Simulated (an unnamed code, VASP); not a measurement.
## PrBi: VASP beside the unnamed code

Wanted: the spread between two codes on one cell, functional and k mesh. The cell comes out of the VASP series on this material, whose earlier steps may have relaxed, scaled or displaced it; both programs get it as it stands.

Program: the unnamed code. Level of theory: plane waves, with VASP 6.6.1 beside it; relaxation of cell and atoms at PBE. Results are calculated unless marked as measured.

In doubt: a part-filled 4f shell, where there is one, can sit in one of many states, so energies may not be the lowest and differences between runs may mislead; derivatives with an open 4f shell can jump between states, which bears on forces and vibrations.

## Step 1: The starting structure

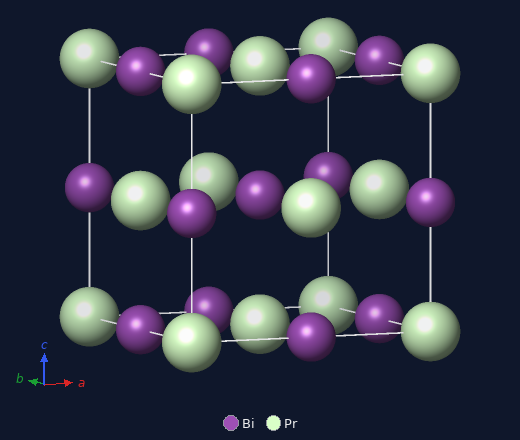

The starting structure, seen slightly off an axis (bismuth purple, praseodymium light green). This picture shows the conventional cell, with its axes. Some periodic images of atoms are drawn too.

## Step 2: unnamed code: relaxation of cell and atoms, PBE

The unnamed code runs on its default PAW (the set named soft_2) files.

The relaxed volume is the usual yardstick between codes: its relative difference is about their pressure difference at one cell divided by the bulk modulus.

input.yaml

```yaml
crystal:
  lattice:
    - [0.0, 3.2597329537, 3.2597329537]
    - [3.2597329537, 0.0, 3.2597329537]
    - [3.2597329537, 3.2597329537, 0.0]
  atoms:
    - { symbol: Bi, position: [0.5, 0.5, 0.5] }
    - { symbol: Pr, position: [0.0, 0.0, 0.0], spin: 2.0 }
hamiltonian:
  xc: pbe
  pseudopotentials: { kind: paw }
magnetization:
  spin_polarized: true
kpoints:
  mp_grid: { grid: [12, 12, 12] }
scf:
  occupations: { method: methfessel_paxton, width: 0.15 }
relax:
  f_tol: 0.01
  max_steps: 60
  cell: { stress_tol: 0.05 }
output:
  forces: true
  stress: true
```

Command:

```
dft run input.yaml --threads 4 --pin off --max-ram 9216MiB --backend cpu --events-out ev --progress --plain --runs-dir out
```

Numbers of over 12 decimals in the logs are rounded to 6 here.

Log:

```text
Warning: where an SCF of this run starts from atoms to list the orders of its open shells, Pr (site 1, from 0) starts with 2.02 μB on its 4f shell, in the place of the 2.00 μB that the deck gives it: an open f shell starts with all that it can hold by Hund's first rule. To start from spheres of the given moment, type scf.initial_density.shell_occupations: []
band count auto-derived: 23 (N_el = 28.0; filled up to band 14; 19 by the electrons, moments and atoms)
Engine: dft, aarch64-unknown-linux-gnu
Pseudopotentials: kind: paw
Pseudopotential: Bi, paw, valence charge 15, recommended cutoff 420 eV (normal), Bi.paw
Pseudopotential: Pr, paw, valence charge 13, recommended cutoff 420 eV (normal), Pr.paw
Functional definition: PBE
  parameter kappa = 0.804
  parameter beta = 0.066725
  exchange = pbe_x(kappa = kappa, mu = beta*pi^2/3)
  correlation = pbe_c(beta = beta)
Crystal: 2 atoms, lattice volume = 69.275 Å³
Basis set: ecut = 420 eV, 1363 PW (Γ), exchange–correlation on 64×64×64 points (8 copies of the dense FFT grid, shifted against one another)
Bands: 23, of which v1, the nominal top of the filled ones, is band 14 counted from 1 (13 counted from 0)
Symmetry: 48 space group operations
Space group: Fm-3m (ITA 225), of the structure as read, at distance tolerance 4.1e-5 Å
Magnetic group: BNS 225.116 (UNI 1618), of the structure as read, at distance tolerance 4.1e-5 Å
k-points: 72 of 1728
Non-local potential: Bi, projectors of the file, l = 0: 2, l = 1: 2, l = 2: 2, l = 3: 2
Non-local potential: Pr, projectors of the file, l = 0: 3, l = 1: 2, l = 2: 2, l = 3: 3
PAW form: soft (Blöchl's): semilocal exchange-correlation on the pseudo side does not see the compensation charge
PAW one-centre angular grid: Bi, 590 points (default); XC on 64 Gauss nodes
PAW one-centre angular grid: Pr, 590 points (default); XC on 64 Gauss nodes
Initial density: superposition of atomic densities (chi_scale 0.1, normalization cell, long waves kept (reshape's long-wave potential 0.00 eV rms))
Starting moments: Σ|m| = 2 μB on 1 of 2 sites
Initial wavefunctions: pseudopotential atomic-orbital guess
Functional: x = pbe(κ = 0.804, μ = 0.219515), c = pbe(β = 0.066725)
SCF iter   1: F=—  HF=-19332.651363 eV  |F-HF|=—  |Δ(HF+E_count)|=         —  Δρ=3.79e-2 (↑3.79e-2 ↓3.00e-2)  dr2=2.35e0  dr2_m=4.91e-1  M=2.089 μB ∫|m|=2.219 μB  β_m=0.30  ethr=3.10e-3  ⟨swp⟩=5.0  Hψ=12883  notcnv=0
Mixer restart at iter 1: flushing history
preconditioner: auto → Kerker (q_TF=auto, 2.346 Å⁻¹)  [metal: Δε(μ)=0.003 eV  Ē_g=14.919 eV  σ=0.150 eV  W_gap=0.01  n_scr=14 (ndim 8)  ℏωp=22.7 eV  f_vac=0.000  D(μ)=18.85/eV (n_scr^D=410)]
spin=Collinear: Kerker preconditioning applied to the charge; magnetization (m = ρ↑ − ρ↓) channel mixes plain (no charge-response kernel on spin).
SCF iter   2: F=—  HF=-19332.647387 eV  |F-HF|=—  |Δ(HF+E_count)|=         —  Δρ=2.57e-2 (↑2.57e-2 ↓2.06e-2)  dr2=1.08e0  dr2_m=2.26e-1  M=2.058 μB ∫|m|=2.211 μB  β_m=0.30  ethr=3.10e-3  ⟨swp⟩=2.6  Hψ=6289  notcnv=0  defer=196
Mixer restart at iter 2: flushing history
SCF iter   3: F=—  HF=-19332.691487 eV  |F-HF|=—  |Δ(HF+E_count)|=   4.41e-2  Δρ=1.92e-2 (↑1.92e-2 ↓1.43e-2)  dr2=5.40e-1  dr2_m=1.15e-1  M=2.044 μB ∫|m|=2.212 μB  β_m=0.65  ethr=3.10e-3  ⟨swp⟩=2.0  Hψ=4652  notcnv=0  defer=201
SCF iter   4: F=—  HF=-19332.873834 eV  |F-HF|=—  |Δ(HF+E_count)|=   1.82e-1  Δρ=5.74e-3 (↑5.74e-3 ↓1.91e-3)  dr2=3.33e-2  dr2_m=4.73e-3  M=2.054 μB ∫|m|=2.240 μB  β_m=0.71  ethr=1.93e-3  ⟨swp⟩=3.0  Hψ=6594  notcnv=0  defer=201
SCF iter   5: F=—  HF=-19332.882710 eV  |F-HF|=—  |Δ(HF+E_count)|=   8.88e-3  Δρ=1.26e-3 (↑1.26e-3 ↓1.07e-3)  dr2=4.13e-3  dr2_m=2.90e-4  M=2.058 μB ∫|m|=2.241 μB  β_m=0.76  ethr=1.19e-4  ⟨swp⟩=2.0  Hψ=6980  notcnv=0  defer=203
SCF iter   6: F=—  HF=-19332.883441 eV  |F-HF|=—  |Δ(HF+E_count)|=   7.30e-4  Δρ=6.80e-4 (↑6.80e-4 ↓5.49e-4)  dr2=1.92e-3  dr2_m=1.93e-5  M=2.058 μB ∫|m|=2.239 μB  β_m=0.88  ethr=1.48e-5  ⟨swp⟩=2.0  Hψ=4422  notcnv=0  defer=200
SCF iter   7: F=—  HF=-19332.883462 eV  |F-HF|=—  |Δ(HF+E_count)|=   2.13e-5  Δρ=4.28e-4 (↑4.28e-4 ↓1.78e-4)  dr2=2.73e-4  dr2_m=2.31e-5  M=2.055 μB ∫|m|=2.236 μB  β_m=0.90  ethr=6.84e-6  ⟨swp⟩=2.0  Hψ=5394  notcnv=0  defer=202
SCF iter   8: F=—  HF=-19332.883537 eV  |F-HF|=—  |Δ(HF+E_count)|=   7.51e-5  Δρ=1.27e-4 (↑1.27e-4 ↓5.10e-5)  dr2=1.77e-5  dr2_m=1.80e-6  M=2.055 μB ∫|m|=2.235 μB  β_m=0.95  ethr=9.75e-7  ⟨swp⟩=2.0  Hψ=5414  notcnv=0  defer=201
SCF iter   9: F=—  HF=-19332.838065 eV  |F-HF|=—  |Δ(HF+E_count)|=         —  Δρ=1.78e-4 (↑1.78e-4 ↓4.46e-5)  dr2=1.73e-5  dr2_m=6.02e-6  M=2.051 μB ∫|m|=2.241 μB  β_m=0.95  ethr=6.33e-8  ⟨swp⟩=2.0  Hψ=5404  notcnv=0  defer=201
Mixer restart at iter 9: flushing history
iteration 9: the input's own smearing fills from here on; a Gaussian of 0.15 eV has filled iterations ahead of it
SCF iter  10: F=—  HF=-19332.838100 eV  |F-HF|=—  |Δ(HF+E_count)|=   3.50e-5  S|Δr|=    0.00e0  Δρ=2.88e-4 (↑2.88e-4 ↓2.08e-5)  dr2=7.14e-5  dr2_m=1.20e-5  M=2.053 μB ∫|m|=2.245 μB  β_m=0.60  ethr=6.19e-8  ⟨swp⟩=2.0  Hψ=5196  notcnv=0  defer=201  recentre
SCF iter  11: F=—  HF=-19332.838094 eV  |F-HF|=—  |Δ(HF+E_count)|=   5.78e-6  S|Δr|=    0.00e0  Δρ=2.36e-4 (↑2.36e-4 ↓3.20e-5)  dr2=4.76e-5  dr2_m=8.18e-6  M=2.050 μB ∫|m|=2.242 μB  β_m=0.56  ethr=6.19e-8  ⟨swp⟩=2.0  Hψ=5203  notcnv=0  defer=201
SCF iter  12: F=—  HF=-19332.838094 eV  |F-HF|=—  |Δ(HF+E_count)|=   6.53e-7  S|Δr|=    0.00e0  Δρ=1.66e-5 (↑1.66e-5 ↓6.27e-6)  dr2=3.17e-7  dr2_m=4.98e-8  M=2.051 μB ∫|m|=2.244 μB  β_m=0.78  ethr=6.19e-8  ⟨swp⟩=2.1  Hψ=4353  notcnv=0  defer=201
SCF iter  13: F=-19332.838094 eV  HF=-19332.838094 eV  |F-HF|=2.24e-8  |Δ(HF+E_count)|=   2.51e-7  S|Δr|=    0.00e0  Δρ=5.97e-6 (↑5.97e-6 ↓1.37e-6)  dr2=3.37e-8  dr2_m=4.27e-9  M=2.051 μB ∫|m|=2.245 μB  ethr=3.57e-10  ⟨swp⟩=4.8  Hψ=10077  notcnv=0
SCF 1 converged in 13 iterations: F = -19332.838094 eV  dr2 = 3.37e-8
  greatest PAW one-centre occupation: 0.990 electrons in one spin orbital (limit 2), on the Pr atom at site 1 (counted from 0), in its partial waves of l = 0
relax step   1: F+E_penalty+E_count = -19332.83809397 eV  Δ(F+E_penalty+E_count) = +0.000e0 eV  max|allowed force component| = 5.594e-29 eV/Å  Δτ_max = 0.0000 Å  P = +0.719 GPa  Ω = 69.275 Å³  (13 SCF iters, dr2 threshold 1.00e-7 eV, accepted)
[...]
relax step   2: F+E_penalty+E_count = -19332.84005721 eV  Δ(F+E_penalty+E_count) = -1.963e-3 eV  max|allowed force component| = 1.893e-28 eV/Å  Δτ_max = 0.0000 Å  P = -0.212 GPa  Ω = 70.787 Å³  energy of the carried Pulay correction = -3.531e-4 eV  (7 SCF iters, dr2 threshold 2.00e-7 eV, accepted)
[...]
relax step   3: F+E_penalty+E_count = -19332.84037600 eV  Δ(F+E_penalty+E_count) = -3.188e-4 eV  max|allowed force component| = 2.041e-28 eV/Å  Δτ_max = 0.0000 Å  P = -0.005 GPa  Ω = 70.438 Å³  energy of the carried Pulay correction = -2.721e-4 eV  (6 SCF iters, dr2 threshold 1.12e-7 eV, accepted)
[...]
relax step   4: F+E_penalty+E_count = -19332.84064964 eV  Δ(F+E_penalty+E_count) = -2.736e-4 eV  max|allowed force component| = 1.215e-28 eV/Å  Δτ_max = 0.0000 Å  P = -0.004 GPa  Ω = 70.438 Å³  stress off target by 3.77e-3 GPa  SCF on the basis re-selected at this cell (its energy is not comparable with the rows above)  (7 SCF iters)
basis re-selected at this cell: Δ(F+E_penalty+E_count) = -2.736e-4 eV, ΔP = +0.001 GPa vs the last step (what re-selecting the basis moved, of the pressure what is left beyond the Pulay correction that the steps carried, after the strain that the cell walked since its last selection, with what the two solves' SCF thresholds leave and, on support functions, any second-order correction that the steps lacked; it is no m [...]
SCF converged after 7 iterations
Stability not checked: this state was not tested for a lower state beside it, because cold or Methfessel-Paxton smearing, or corrected tetrahedra, fill the levels in a way that the test cannot read (fill_not_monotonic; see scf.lower_state_search)
Magnetization: 2.0563 μB (15.0281 up, 12.9719 down)
Absolute magnetization: 2.2518 μB (∫|ρ↑−ρ↓|, with the PAW one-centre terms)
Spin contamination: 0.0494 ħ² per cell (⟨S²⟩ above its minimum at these occupations)
Per-site moments (μB) at R_I (Å): [(-0.074653, 1.352121), (2.104779, 1.352121)]
Free energy (F): -19332.840650 eV
Harris-Foulkes:  -19332.840650 eV  (|F-HF|=7.28e-12)
Internal energy: -19332.813772 eV  (E = F + TS)
E sigma→0 (E₀):  -19332.833930 eV
Entropy (-TS):   -0.026878 eV (-13.439 meV/atom)
Fermi energy:    10.206254 eV
--- Per-component energies (eV) ---
  E_band       = -133.807800
  E_kinetic    = 643.424711
  E_local      = -2211.249781  (includes V_loc(G=0)·N_el)
  E_nonlocal   = 624.980336
  E_hartree    = 743.107895
  E_xc         = -372.486910
  E_vxc        = -386.787041  (∫ρ·V_xc dr)
  E_paw        = -16309.925518  (= ΣΔE_a)
  E_vpaw       = -290.391261  (= ΣTr[D̂ρ^β])
  E_aug_tail   = -0.000442  (compensation charges beyond the density's cutoff)
  E_ewald      = -2450.664063
  E_smearing   = -0.026878  (= −TS)
  E_closure    = 0.000000  (closes the sum)
  Σ components = -19332.840650   (vs F -19332.840650, Δ=0.00e0)
--- Forces (eV/Å), atoms counted from 1 ---
  atom   1  Bi    -0.00000000    -0.00000000     0.00000000
  atom   2  Pr     0.00000000     0.00000000    -0.00000000
  max |Σ_I F_I| component: 2.28e-28 eV/Å
--- Stress (GPa, compression-positive) ---
       -0.003766      -0.000000      -0.000000
       -0.000000      -0.003766      -0.000000
       -0.000000      -0.000000      -0.003766
  P = ⅓ Tr σ = -0.0038 GPa (-0.038 kbar)
--- Relaxed structure (3 steps of the walk, 3 accepted, 1 SCFs on fresh bases) ---
  F+E_penalty+E_count = -19332.84064964 eV   max|allowed force component| = 1.215e-28 eV/Å   (the final SCF, on the basis selected at the relaxed cell)
  cell:  # Å, volume = 70.4376 Å³
    - [0, 3.277869, 3.277869]
    - [3.277869, 0, 3.277869]
    - [3.277869, 3.277869, 0]
  atoms:
    - { symbol: Bi, position: [0.500000, 0.500000, 0.500000] }
    - { symbol: Pr, position: [0, 0, 0] }
```

Wall time 16 s (4 threads of Arm Neoverse V1, shared host); peak memory 0.54 GiB.

[end of part 1 of 2]

[Lines on the potential files, build, host, timing and source positions are cut from VASP's logs without a mark.]

[Logs are printed without paths, hosts, clocks, repeated set-up lines and the standing remarks that a program may print on its own settings, such as how far it seeks lower states.]

[Hosts, paths, dates, database ids (printed as entryN), source tags and the programs' standing remarks are cut or masked in the printed files.]
